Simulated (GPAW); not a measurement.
BaTe (Fm-3m): refractive index against wavelength

The refractive index of BaTe (Fm-3m) below the direct gap (1.76 eV on the mesh) is read from one computed spectrum, n = √(Re ε).

Symmetry: Fm-3m, No. 225, cubic system. The conventional cell has a = 6.820 Å, b = 6.820 Å, c = 6.820 Å, α = 90.00°, β = 90.00°, γ = 90.00°. Around Ba on site a lie 6 Te at 3.41 Å. Around Te on site b lie 6 Ba at 3.41 Å.

Method: GPAW 26.7.0, PBE, RPA, k-mesh 9×9×9, local fields up to 60 eV, Lorentzian half width 0.2 eV.

Launch of the response step: `OMP_NUM_THREADS=1 python df.py`. The run took 79 s, its band step included, on 1 thread of Arm Neoverse V2 (shared host).

| wavelength (nm) | photon energy E (eV) | n |
| --- | --- | --- |
| 3000 | 0.413 | 2.4491 |
| 2000 | 0.620 | 2.4638 |
| 1550 | 0.800 | 2.4825 |
| 1310 | 0.946 | 2.5026 |
| 1064 | 1.165 | ? |

In the single-oscillator model n² − 1 = E₀E_d/(E₀² − E²), so 1/(n² − 1) = E₀/E_d − E²/(E₀E_d) is linear in E².

Working, on the rows shown:

| x = E² (eV²) | y = 1/(n² − 1) |
| --- | --- |
| 0.170801 | 0.200076 |
| 0.384302 | 0.197227 |
| 0.639837 | 0.193693 |
| 0.895757 | 0.190005 |

Means: x̄ = 0.52267, ȳ = 0.19525. Σ(x − x̄)(y − ȳ) = -0.004111, Σ(x − x̄)² = 0.2959. Slope = -0.004111 / 0.2959 = -0.01389; intercept = ȳ − slope · x̄ = 0.20251. Turned back into n, the line misses the rows shown by at most 0.00038.

Q: What does the fit predict for the withheld row, and how well does it do?

A: At x = 1.3578 the line gives y = 0.18365, that is 2.5387. The run gave 2.5429, so the extrapolation is off by 0.0042, 4 % of the range in the table.

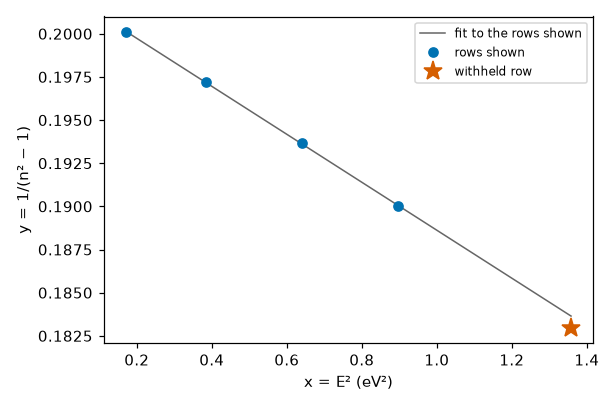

Refitted with all rows, the slope is -0.01445 and the intercept 0.20275. These give E₀ = √(intercept/−slope) = 3.75 eV and E_d = E₀/intercept = 18.5 eV; E₀ is 2.1 times the direct gap. The electronic limit at long wavelengths, without lattice vibrations, is n = √(1 + 1/intercept) = 2.436. The cell comes from an older database entry, whose edges can be off by a per cent or so. Excitons are left out; PBE gaps are as a rule too small. The values come from a sum over the points of one k-mesh and carry its error, which grows as the direct gap shrinks. Spin-orbit coupling is left out.
